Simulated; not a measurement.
# Electronic density of states of CdBr₂

CdBr₂ in the trigonal space group R3̄m, with a = 3.950 Å and c = 18.670 Å. An LDA calculation by the program (a plane-wave cutoff of 420 eV and 8 × 8 × 8 k-points); the density of states was taken on 12 × 12 × 12 k-points. Zero is the top of the valence band. Much of the empty weight without a curve is what the projection leaves unassigned; the run counts them as Cd 5p, though other empty shells have a part in them.

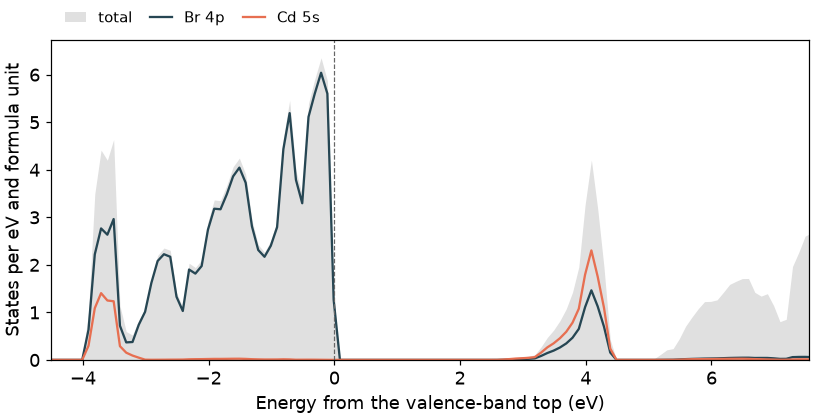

The uppermost 1 eV of the filled states is almost purely Br 4p (95 %). Above the gap of 2.6 eV, the first 1.5 eV of empty states are a mix of Cd 5s (55 %) and Br 4p (33 %). The highest peak of filled states in the plot, at about −0.2 eV, is nearly all Br 4p (95 %). The upper valence band spans 3.9 eV and holds 12 electrons per formula unit.

LDA as a rule gives too small a gap.

The run (SCF, fields at the nuclei and DOS, LDA, CdBr2, 3 atoms, k-mesh 8×8×8, cutoff 420 eV, dense mesh 12×12×12) took 12 s on 2 threads of Arm Neoverse V1, shared host.
